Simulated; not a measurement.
**K3VO4 (P2_13): relaxation for a chemical potential**

Aim: the relaxed structure and energy per atom of K3VO4 (P2_13), a reference for formation energies.

Program: an electronic-structure code. Level of theory: plane-wave PAW DFT, PBEsol; relaxation of a reference phase for chemical potentials; PAW set soft_1. Results are calculated unless marked as measured.

### Step 1. Starting point

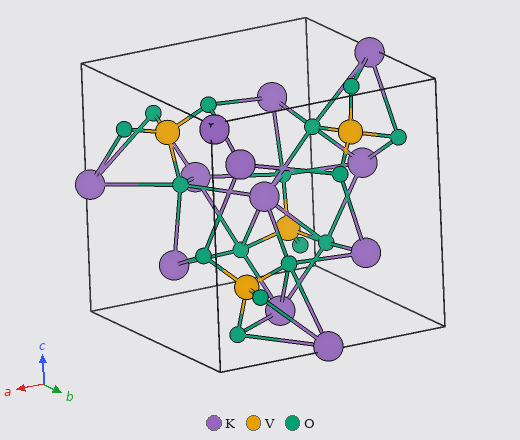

Start, viewed from a free direction; potassium purple, vanadium orange, oxygen teal. Bonds to atoms that aren't drawn are left out.

### Step 2. Reference phase

Cell and atoms are relaxed together, until forces and stress fall under their thresholds.

File pbesol/input.yaml:

```yaml
crystal:
  lattice:
    - [8.2766602, 0.0, 0.0]
    - [0.0, 8.2766602, 0.0]
    - [0.0, 0.0, 8.2766602]
  atoms:
    - { symbol: K, position: [0.46429092, 0.53570908, 0.03570908] }
    - { symbol: K, position: [0.51188888, 0.98811112, 0.01188888] }
    - { symbol: K, position: [0.48811112, 0.48811112, 0.48811112] }
    - { symbol: K, position: [0.96429092, 0.96429092, 0.96429092] }
    - { symbol: K, position: [0.53570908, 0.03570908, 0.46429092] }
    - { symbol: K, position: [0.03570908, 0.46429092, 0.53570908] }
    - { symbol: K, position: [0.21576599, 0.78423401, 0.28423401] }
    - { symbol: K, position: [0.28423401, 0.21576599, 0.78423401] }
    - { symbol: K, position: [0.01188888, 0.51188888, 0.98811112] }
    - { symbol: K, position: [0.98811112, 0.01188888, 0.51188888] }
    - { symbol: K, position: [0.78423401, 0.28423401, 0.21576599] }
    - { symbol: K, position: [0.71576599, 0.71576599, 0.71576599] }
    - { symbol: V, position: [0.73615163, 0.76384837, 0.23615163] }
    - { symbol: V, position: [0.76384837, 0.23615163, 0.73615163] }
    - { symbol: V, position: [0.26384837, 0.26384837, 0.26384837] }
    - { symbol: V, position: [0.23615163, 0.73615163, 0.76384837] }
    - { symbol: O, position: [0.53516497, 0.74553557, 0.29035777] }
    - { symbol: O, position: [0.35521995, 0.85521995, 0.64478005] }
    - { symbol: O, position: [0.85521995, 0.64478005, 0.35521995] }
    - { symbol: O, position: [0.74553557, 0.29035777, 0.53516497] }
    - { symbol: O, position: [0.03516497, 0.75446443, 0.70964223] }
    - { symbol: O, position: [0.24553557, 0.20964223, 0.46483503] }
    - { symbol: O, position: [0.20964223, 0.46483503, 0.24553557] }
    - { symbol: O, position: [0.96483503, 0.25446443, 0.79035777] }
    - { symbol: O, position: [0.29035777, 0.53516497, 0.74553557] }
    - { symbol: O, position: [0.46483503, 0.24553557, 0.20964223] }
    - { symbol: O, position: [0.79035777, 0.96483503, 0.25446443] }
    - { symbol: O, position: [0.64478005, 0.35521995, 0.85521995] }
    - { symbol: O, position: [0.75446443, 0.70964223, 0.03516497] }
    - { symbol: O, position: [0.70964223, 0.03516497, 0.75446443] }
    - { symbol: O, position: [0.14478005, 0.14478005, 0.14478005] }
    - { symbol: O, position: [0.25446443, 0.79035777, 0.96483503] }
basis:
  ecutwfc: 420
  xc_grid: 2
hamiltonian:
  xc: pbesol
  pseudopotentials: { kind: paw, paw: { folder: soft_1 }, xc_functional: pbe }
kpoints:
  mp_grid: { grid: [4, 4, 4] }
scf:
  occupations: { method: fermi_dirac, width: 0.01 }
  max_iter: 150
output:
  forces: true
  stress: true
relax:
  f_tol: 0.01
  max_steps: 60
  cell: {}
checkpoint:
  write: "../pbesol.run"
  compress: false
  write_wavefunctions: false
  write_every: 100000
```

The run is started by

```console
> dft run input.yaml --threads 4 --pin off --max-ram 7536MiB --backend cpu --events-out ev --progress --plain --runs-dir out
```

Numbers of over 12 decimals in the logs are rounded to 6 here.

Output:

```text
[... repeated set-up lines and file paths are left out, and long positions are rounded to six places ...]
Engine: dft, aarch64-unknown-linux-gnu
Pseudopotentials: kind: paw
Pseudopotential: K, paw, valence charge 9, recommended cutoff 420 eV (normal), soft_1/K.paw
Pseudopotential: V, paw, valence charge 13, recommended cutoff 420 eV (normal), soft_1/V.paw
Pseudopotential: O, paw, valence charge 6, recommended cutoff 420 eV (normal), soft_1/O.paw
Functional definition: PBEsol
  exchange = pbesol_x
  correlation = pbesol_c
Crystal: 32 atoms, lattice volume = 566.977 Å³
Basis set: ecut = 420 eV, 11067 PW (Γ), exchange–correlation on 120×120×120 points (8 copies of the dense FFT grid, shifted against one another)
Bands: 160, of which v1, the nominal top of the filled ones, is band 128 counted from 1 (127 counted from 0)
Symmetry: 12 space group operations
Space group: P213 (ITA 198), of the structure as read, at distance tolerance 8.3e-5 Å
k-points: 11 of 64 (time reversal used)
Non-local potential: K, projectors of the file, l = 0: 3, l = 1: 2, l = 2: 2
Non-local potential: V, projectors of the file, l = 0: 3, l = 1: 2, l = 2: 3, l = 3: 1
Non-local potential: O, projectors of the file, l = 0: 2, l = 1: 2, l = 2: 1
PAW form: soft (Blöchl's): semilocal exchange-correlation on the pseudo side does not see the compensation charge
PAW frozen core: K, regenerated for the run's functional, and the local potential with it (the file was generated under x = pbe(κ = 0.804, μ = 0.219515), c = pbe(β = 0.066725))
PAW frozen core: V, regenerated for the run's functional, and the local potential with it (the file was generated under x = pbe(κ = 0.804, μ = 0.219515), c = pbe(β = 0.066725))
PAW frozen core: O, regenerated for the run's functional, and the local potential with it (the file was generated under x = pbe(κ = 0.804, μ = 0.219515), c = pbe(β = 0.066725))
PAW one-centre angular grid: K, 110 points (default); XC on 64 Gauss nodes
PAW one-centre angular grid: V, 590 points (default); XC on 64 Gauss nodes
PAW one-centre angular grid: O, 110 points (default); XC on 64 Gauss nodes
Initial density: superposition of atomic densities (chi_scale 0.1, normalization cell, long waves kept (reshape's long-wave potential 0.02 eV rms))
Initial wavefunctions: pseudopotential atomic-orbital guess
Functional: x = pbesol(κ = 0.804, μ = 0.123457), c = pbesol(β = 0.046)
SCF iter   1: F=—  HF=-38742.293462 eV  |F-HF|=—  |Δ(HF+E_count)|=         —  Δρ=6.59e-2  dr2=2.21e1  ethr=3.10e-3  ⟨swp⟩=6.0  Hψ=6408  notcnv=0  defer=54
preconditioner: auto → Resta (q_TF=auto, 2.390 Å⁻¹)  ε∞=3.7  [insulator: Δε(μ)=2.979 eV  Ē_g=13.317 eV  σ=0.010 eV  W_gap=1.00  n_scr=122 (ndim 8)  ℏωp=22.1 eV  f_vac=0.000  D(μ)=0.00/eV (n_scr^D=0)  ε∞_Penn≈3.7]
SCF iter   2: F=—  HF=-38736.847768 eV  |F-HF|=—  |Δ(HF+E_count)|=    5.45e0  Δρ=2.16e-2  dr2=3.39e0  ethr=3.10e-3  ⟨swp⟩=3.0  Hψ=3874  notcnv=0  defer=258
SCF iter   3: F=—  HF=-38736.326966 eV  |F-HF|=—  |Δ(HF+E_count)|=   5.21e-1  Δρ=8.20e-3  dr2=4.86e-1  ethr=1.32e-3  ⟨swp⟩=2.0  Hψ=2828  notcnv=0  defer=258
SCF iter   4: F=—  HF=-38736.395934 eV  |F-HF|=—  |Δ(HF+E_count)|=   6.90e-2  Δρ=2.27e-3  dr2=3.50e-2  ethr=1.90e-4  ⟨swp⟩=2.5  Hψ=2484  notcnv=0  defer=258
SCF iter   5: F=—  HF=-38736.419853 eV  |F-HF|=—  |Δ(HF+E_count)|=   2.39e-2  Δρ=5.49e-4  dr2=2.21e-3  ethr=1.37e-5  ⟨swp⟩=2.4  Hψ=2481  notcnv=0  defer=258
SCF iter   6: F=—  HF=-38736.422493 eV  |F-HF|=—  |Δ(HF+E_count)|=   2.64e-3  Δρ=2.05e-4  dr2=3.05e-4  ethr=8.63e-7  ⟨swp⟩=2.0  Hψ=2558  notcnv=0  defer=258
SCF iter   7: F=—  HF=-38736.422657 eV  |F-HF|=—  |Δ(HF+E_count)|=   1.64e-4  Δρ=5.39e-5  dr2=1.77e-5  ethr=1.19e-7  ⟨swp⟩=2.0  Hψ=2426  notcnv=0  defer=258
SCF iter   8: F=—  HF=-38736.422414 eV  |F-HF|=—  |Δ(HF+E_count)|=   2.43e-4  Δρ=1.35e-5  dr2=1.22e-6  ethr=6.93e-9  ⟨swp⟩=2.0  Hψ=2684  notcnv=0  defer=258
SCF iter   9: F=-38736.422415 eV  HF=-38736.422415 eV  |F-HF|=6.02e-9  |Δ(HF+E_count)|=   7.67e-7  Δρ=3.70e-6  dr2=6.79e-8  ethr=3.91e-11  ⟨swp⟩=2.0  Hψ=6078  notcnv=0
SCF 1 converged in 9 iterations: F = -38736.422415 eV  dr2 = 6.79e-8
  greatest PAW one-centre occupation: 1.000 electrons in one spin orbital (limit 2), on the V atom at site 12 (counted from 0), in its partial waves of l = 0
relax step   1: F+E_penalty+E_count = -38736.42241483 eV  Δ(F+E_penalty+E_count) = +0.000e0 eV  max|allowed force component| = 2.244e-1 eV/Å  Δτ_max = 0.0000 Å  P = -1.165 GPa  Ω = 566.977 Å³  (9 SCF iters, dr2 threshold 1.00e-7 eV, accepted)
[... the SCF cycles and remarks between the steps are left out from here to the last step ...]
relax step   2: F+E_penalty+E_count = -38736.44540897 eV  Δ(F+E_penalty+E_count) = -2.299e-2 eV  max|allowed force component| = 1.499e-1 eV/Å  Δτ_max = 0.0583 Å  P = +0.049 GPa  Ω = 556.523 Å³  energy of the carried Pulay correction = +1.579e-2 eV  (8 SCF iters, dr2 threshold 3.20e-6 eV, accepted)
relax step   3: F+E_penalty+E_count = -38736.46810279 eV  Δ(F+E_penalty+E_count) = -2.269e-2 eV  max|allowed force component| = 2.883e-2 eV/Å  Δτ_max = 0.0359 Å  P = -0.063 GPa  Ω = 559.969 Å³  energy of the carried Pulay correction = +1.055e-2 eV  (7 SCF iters, dr2 threshold 1.40e-6 eV, accepted)
relax step   4: F+E_penalty+E_count = -38736.46793804 eV  Δ(F+E_penalty+E_count) = +1.647e-4 eV  max|allowed force component| = 6.394e-3 eV/Å  Δτ_max = 0.0038 Å  P = -0.007 GPa  Ω = 560.406 Å³  energy of the carried Pulay correction = +9.891e-3 eV  (6 SCF iters, dr2 threshold 5.20e-8 eV, accepted)
Initial wavefunctions: pseudopotential atomic-orbital guess (no wavefunctions were taken with the density)
iter 1 solved again at ethr=7.04e-8 eV; its pass at ethr=3.10e-3 eV (dr2=1.80e-4 eV) is discarded
SCF iter   1: F=—  HF=-38736.458494 eV  |F-HF|=—  |Δ(HF+E_count)|=         —  Δρ=5.78e-5  dr2=2.67e-6  ethr=7.04e-8  ⟨swp⟩=4.1  Hψ=11487  notcnv=0
SCF iter   2: F=—  HF=-38736.458168 eV  |F-HF|=—  |Δ(HF+E_count)|=   3.26e-4  Δρ=3.11e-5  dr2=2.35e-6  ethr=1.04e-9  ⟨swp⟩=2.0  Hψ=2992  notcnv=0
SCF iter   3: F=—  HF=-38736.458170 eV  |F-HF|=—  |Δ(HF+E_count)|=   1.39e-6  Δρ=2.57e-5  dr2=3.31e-6  ethr=9.17e-10  ⟨swp⟩=2.0  Hψ=2992  notcnv=0
SCF iter   4: F=—  HF=-38736.458170 eV  |F-HF|=—  |Δ(HF+E_count)|=   2.01e-7  Δρ=3.66e-6  dr2=1.93e-8  ethr=9.17e-10  ⟨swp⟩=2.2  Hψ=2241  notcnv=0
SCF iter   5: F=—  HF=-38736.458170 eV  |F-HF|=—  |Δ(HF+E_count)|=   2.99e-8  Δρ=7.41e-7  dr2=2.85e-9  ethr=7.55e-12  ⟨swp⟩=2.0  Hψ=2833  notcnv=0
SCF iter   6: F=—  HF=-38736.458170 eV  |F-HF|=—  |Δ(HF+E_count)|=  6.18e-10  Δρ=3.54e-7  dr2=9.02e-10  ethr=1.11e-12  ⟨swp⟩=2.0  Hψ=2280  notcnv=0
SCF iter   7: F=-38736.458170 eV  HF=-38736.458170 eV  |F-HF|=2.18e-11  |Δ(HF+E_count)|=  2.84e-10  Δρ=1.04e-7  dr2=7.77e-11  ethr=1.00e-12  ⟨swp⟩=3.0  Hψ=4620  notcnv=0
SCF 5 converged in 7 iterations: F = -38736.458170 eV  dr2 = 7.77e-11
relax step   5: F+E_penalty+E_count = -38736.45816953 eV  Δ(F+E_penalty+E_count) = +9.769e-3 eV  max|allowed force component| = 6.430e-3 eV/Å  Δτ_max = 0.0000 Å  P = -0.036 GPa  Ω = 560.406 Å³  stress off target by 3.58e-2 GPa  SCF on the basis re-selected at this cell (its energy is not comparable with the rows above)  (7 SCF iters)
basis re-selected at this cell: Δ(F+E_penalty+E_count) = +9.769e-3 eV, ΔP = -0.029 GPa vs the last step (what re-selecting the basis moved, of the pressure what is left beyond the Pulay correction that the steps carried, after the strain that the cell walked [...]
SCF converged after 7 iterations
Free energy (F): -38736.458170 eV
Harris-Foulkes:  -38736.458170 eV  (|F-HF|=2.18e-11)
Internal energy: -38736.458170 eV  (E = F + TS)
E sigma→0 (E₀):  -38736.458170 eV
Fermi energy:    6.145236 eV
--- Per-component energies (eV) ---
  E_band       = -2453.903797
  E_kinetic    = 6922.342830
  E_local      = -20647.658632  (includes V_loc(G=0)·N_el)
  E_nonlocal   = 1326.118003
  E_hartree    = 7917.625965
  E_xc         = -3198.796581
  E_vxc        = -4009.093858  (∫ρ·V_xc dr)
  E_paw        = -16038.955925  (= ΣΔE_a)
  E_vpaw       = -1880.881891  (= ΣTr[D̂ρ^β])
  E_aug_tail   = 0.017063  (compensation charges beyond the density's cutoff)
  E_ewald      = -15019.608839
  E_core_change = 2.457947  (= ΣΔE_core)
  E_smearing   = -0.000000  (= −TS)
  E_closure    = 0.000000  (closes the sum)
  Σ components = -38736.458170   (vs F -38736.458170, Δ=0.00e0)
--- Forces (eV/Å), atoms counted from 1 ---
  atom   1  K     -0.00057029     0.00057029     0.00057029
  atom   2  K     -0.00233345     0.00233345    -0.00233345
  atom   3  K      0.00233345     0.00233345     0.00233345
  atom   4  K     -0.00057029    -0.00057029    -0.00057029
  atom   5  K      0.00057029     0.00057029    -0.00057029
  atom   6  K      0.00057029    -0.00057029     0.00057029
  atom   7  K      0.00311436    -0.00311436    -0.00311436
  atom   8  K     -0.00311436     0.00311436    -0.00311436
  atom   9  K     -0.00233345    -0.00233345     0.00233345
  atom  10  K      0.00233345    -0.00233345    -0.00233345
  atom  11  K     -0.00311436    -0.00311436     0.00311436
  atom  12  K      0.00311436     0.00311436     0.00311436
  atom  13  V     -0.00643042     0.00643042    -0.00643042
  atom  14  V      0.00643042    -0.00643042    -0.00643042
  atom  15  V      0.00643042     0.00643042     0.00643042
  atom  16  V     -0.00643042    -0.00643042     0.00643042
  atom  17  O      0.00012391    -0.00193586     0.00095001
  atom  18  O      0.00088378     0.00088378    -0.00088378
  atom  19  O      0.00088378    -0.00088378     0.00088378
  atom  20  O     -0.00193586     0.00095001     0.00012391
  atom  21  O      0.00012391     0.00193586    -0.00095001
  atom  22  O     -0.00193586    -0.00095001    -0.00012391
  atom  23  O     -0.00095001    -0.00012391    -0.00193586
  atom  24  O     -0.00012391     0.00193586     0.00095001
  atom  25  O      0.00095001     0.00012391    -0.00193586
  atom  26  O     -0.00012391    -0.00193586    -0.00095001
  atom  27  O      0.00095001    -0.00012391     0.00193586
  atom  28  O     -0.00088378     0.00088378     0.00088378
  atom  29  O      0.00193586    -0.00095001     0.00012391
  atom  30  O     -0.00095001     0.00012391     0.00193586
  atom  31  O     -0.00088378    -0.00088378    -0.00088378
  atom  32  O      0.00193586     0.00095001    -0.00012391
  max |Σ_I F_I| component: 7.54e-18 eV/Å
--- Stress (GPa, compression-positive) ---
       -0.035845       0.000000       0.000000
        0.000000      -0.035845       0.000000
        0.000000       0.000000      -0.035845
  P = ⅓ Tr σ = -0.0358 GPa (-0.358 kbar)
--- Relaxed structure (4 steps of the walk, 4 accepted, 1 SCFs on fresh bases) ---
  F+E_penalty+E_count = -38736.45816953 eV   max|allowed force component| = 6.430e-3 eV/Å   (the final SCF, on the basis selected at the relaxed cell)
  cell:  # Å, volume = 560.4060 Å³
    - [8.244562, 0, 0]
    - [0, 8.244562, 0]
    - [0, 0, 8.244562]
  atoms:
    - { symbol: K, position: [0.464665, 0.535335, 0.035335] }
    - { symbol: K, position: [0.511704, 0.988296, 0.011704] }
    - { symbol: K, position: [0.488296, 0.488296, 0.488296] }
    - { symbol: K, position: [0.964665, 0.964665, 0.964665] }
    - { symbol: K, position: [0.535335, 0.035335, 0.464665] }
    - { symbol: K, position: [0.035335, 0.464665, 0.535335] }
    - { symbol: K, position: [0.218213, 0.781787, 0.281787] }
    - { symbol: K, position: [0.281787, 0.218213, 0.781787] }
    - { symbol: K, position: [0.011704, 0.511704, 0.988296] }
    - { symbol: K, position: [0.988296, 0.011704, 0.511704] }
    - { symbol: K, position: [0.781787, 0.281787, 0.218213] }
    - { symbol: K, position: [0.718213, 0.718213, 0.718213] }
    - { symbol: V, position: [0.736493, 0.763507, 0.236493] }
    - { symbol: V, position: [0.763507, 0.236493, 0.736493] }
    - { symbol: V, position: [0.263507, 0.263507, 0.263507] }
    - { symbol: V, position: [0.236493, 0.736493, 0.763507] }
    - { symbol: O, position: [0.535516, 0.744299, 0.290118] }
    - { symbol: O, position: [0.355298, 0.855298, 0.644702] }
    - { symbol: O, position: [0.855298, 0.644702, 0.355298] }
    - { symbol: O, position: [0.744299, 0.290118, 0.535516] }
    - { symbol: O, position: [0.035516, 0.755701, 0.709882] }
    - { symbol: O, position: [0.244299, 0.209882, 0.464484] }
    - { symbol: O, position: [0.209882, 0.464484, 0.244299] }
    - { symbol: O, position: [0.964484, 0.255701, 0.790118] }
    - { symbol: O, position: [0.290118, 0.535516, 0.744299] }
    - { symbol: O, position: [0.464484, 0.244299, 0.209882] }
    - { symbol: O, position: [0.790118, 0.964484, 0.255701] }
    - { symbol: O, position: [0.644702, 0.355298, 0.855298] }
    - { symbol: O, position: [0.755701, 0.709882, 0.035516] }
    - { symbol: O, position: [0.709882, 0.035516, 0.755701] }
    - { symbol: O, position: [0.144702, 0.144702, 0.144702] }
    - { symbol: O, position: [0.255701, 0.790118, 0.964484] }
```

Elapsed: 1.8 min, on 4 threads of Arm Neoverse V2, shared host; peak memory 2.2 GiB.

Relaxation path:

```csv
step,energy less that of the first step (eV),largest force component (eV/Å),pressure (GPa),volume (Å³)
1,0.0000,0.2244,-1.17,566.98
2,-0.0230,0.1499,0.05,556.52
3,-0.0457,0.0288,-0.06,559.97
4,-0.0455,0.0064,-0.01,560.41
5*,-0.0358,0.0064,-0.04,560.41
```

Relaxation steps marked * repeat the geometry before them on a plane-wave basis chosen anew for their cell, so energy and pressure can jump there.

The run keeps the 12 symmetry operations that it works with, so distortions that break them were not tested.

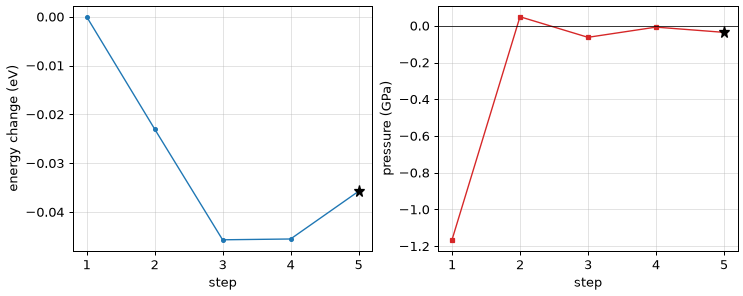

Energy and pressure along the relaxation. Stars mark steps on a basis chosen anew.

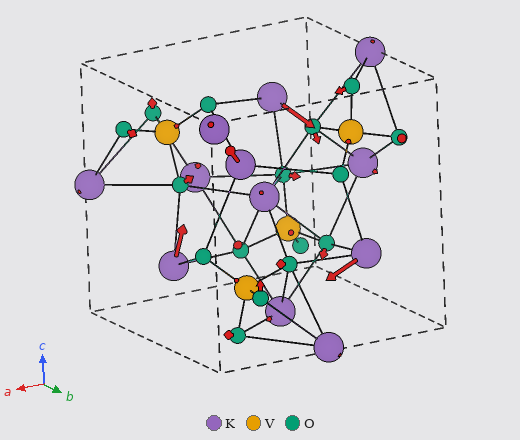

Displacements in the relaxation, exaggerated, measured against the changing cell; the longest in the cell stands for 0.03 Å. Bonds to atoms that aren't drawn are left out.

```
conventional cell, symmetrised  before  after  change
                         a (Å)   8.277  8.245  -0.4 %
                         b (Å)   8.277  8.245  -0.4 %
                         c (Å)   8.277  8.245  -0.4 %
              volume (Å³/atom)   17.72  17.51  -1.2 %
```

The atoms that moved most (Å, as changes of fractional coordinates times the final cell):

```csv
atom,dx,dy,dz,length
K7,0.020,-0.020,-0.020,0.035
K8,-0.020,0.020,-0.020,0.035
K11,-0.020,-0.020,0.020,0.035
K12,0.020,0.020,0.020,0.035
O22,-0.010,0.002,-0.003,0.011
O26,-0.003,-0.010,0.002,0.011
O23,0.002,-0.003,-0.010,0.011
O21,0.003,0.010,0.002,0.011
```

Final coordinates:

```xyz
32
Lattice="8.2446 0.0000 0.0000 0.0000 8.2446 0.0000 0.0000 0.0000 8.2446" Properties=species:S:1:pos:R:3 pbc="T T T"
K     3.8310    4.4136    0.2913
K     4.2188    8.1481    0.0965
K     4.0258    4.0258    4.0258
K     7.9532    7.9532    7.9532
K     4.4136    0.2913    3.8310
K     0.2913    3.8310    4.4136
K     1.7991    6.4455    2.3232
K     2.3232    1.7991    6.4455
K     0.0965    4.2188    8.1481
K     8.1481    0.0965    4.2188
K     6.4455    2.3232    1.7991
K     5.9213    5.9213    5.9213
V     6.0721    6.2948    1.9498
V     6.2948    1.9498    6.0721
V     2.1725    2.1725    2.1725
V     1.9498    6.0721    6.2948
O     4.4151    6.1364    2.3919
O     2.9293    7.0516    5.3153
O     7.0516    5.3153    2.9293
O     6.1364    2.3919    4.4151
O     0.2928    6.2304    5.8527
O     2.0141    1.7304    3.8295
O     1.7304    3.8295    2.0141
O     7.9517    2.1081    6.5142
O     2.3919    4.4151    6.1364
O     3.8295    2.0141    1.7304
O     6.5142    7.9517    2.1081
O     5.3153    2.9293    7.0516
O     6.2304    5.8527    0.2928
O     5.8527    0.2928    6.2304
O     1.1930    1.1930    1.1930
O     2.1081    6.5142    7.9517
```

Numbers from this step:

- energy per atom on the program's zero: -1210.5143 eV

The relaxation ends with a largest force component of 0.0064 eV/Å and a pressure of -0.04 GPa.

### Step 3. What came out

```yaml
formation_energy_from_k_bcc_v_bcc_and_o_o2_molecule: -2.195 eV/atom
volume_per_atom_start_and_end: 17.72 and 17.51 Å³
cell_vectors_at_the_end_lengths: 8.245, 8.245, 8.245 Å
```

What this shows: The cell shrank by 1.2 % in volume. From the first step to the last the energy fell by 0.036 eV, across changes of basis, and the largest move was 0.035 Å (K7 and 3 other atoms alike). The energy per atom is on the program's own zero and has a meaning only in differences between runs alike.

[Logs are printed without paths, hosts, clocks, repeated set-up lines and the standing remarks that a program may print on its own settings, such as how far it seeks lower states.]

[Elemental Th, Pa, Ac and Ra were run at their measured lattice, without relaxation.]

[Hosts, paths, dates, database ids (printed as entryN), source tags and the programs' standing remarks are cut or masked in the printed files.]
